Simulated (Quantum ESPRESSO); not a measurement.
# Band structure of WSe₂

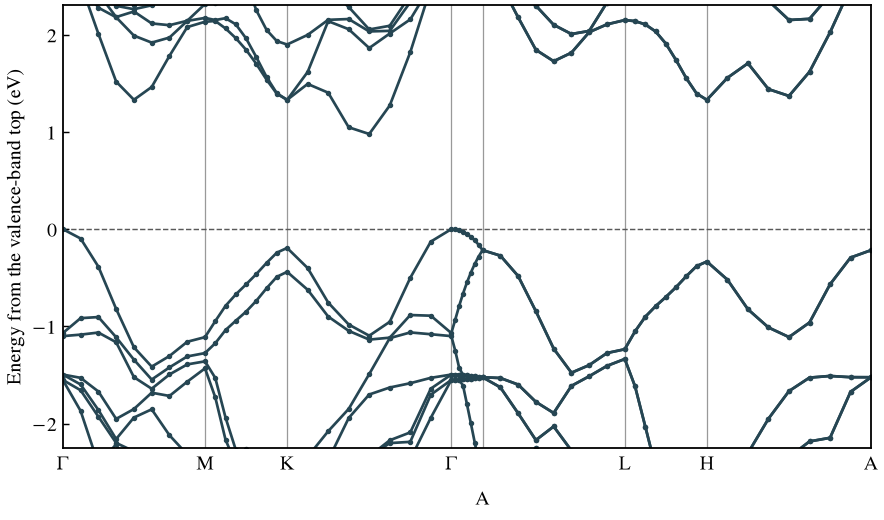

WSe₂, hexagonal, space group P6₃/mmc (No. 194); a = 3.290 Å and c = 12.970 Å. The bands below were computed with PBE in Quantum ESPRESSO (a plane-wave cutoff of 1415 eV). Dots are the computed points. Zero is the top of the valence band.

Along this path the valence-band top lies at Γ and the conduction-band bottom between K and Γ (about 50 % of the way from K). That makes an indirect gap of 0.98 eV. Vertical transitions start at 1.52 eV, at K. PBE as a rule gives too small a gap, so the measured one is probably larger. The run leaves out spin–orbit coupling, which for W splits and shifts bands noticeably.

```
point  highest filled (eV)  lowest empty (eV)  difference (eV)
    Γ                 0.00               2.64             2.64
    M                −1.11               2.13             3.25
    K                −0.19               1.33             1.52
    A                −0.22               2.65             2.86
    L                −1.24               2.15             3.39
    H                −0.33               1.33             1.66
```

Some of these levels lie outside the frame of the plot.

Wall times in the study that this comes from, which may hold more runs than are used here (Quantum ESPRESSO's pw.x, PBE, WSe2, 6 atoms, cutoff 104 Ry), all on 8 MPI ranks of Intel Xeon 6975P-C (Granite Rapids), shared host:

| run | k-mesh | wall time |
| --- | --- | --- |
| SCF | 6×6×2 | 46 s |
| bands at fixed density | – | 56 s |

Each time is that of one step. Some steps read the files of earlier runs, which need not all be listed here.

[This study's Quantum ESPRESSO runs used version 7.5.]
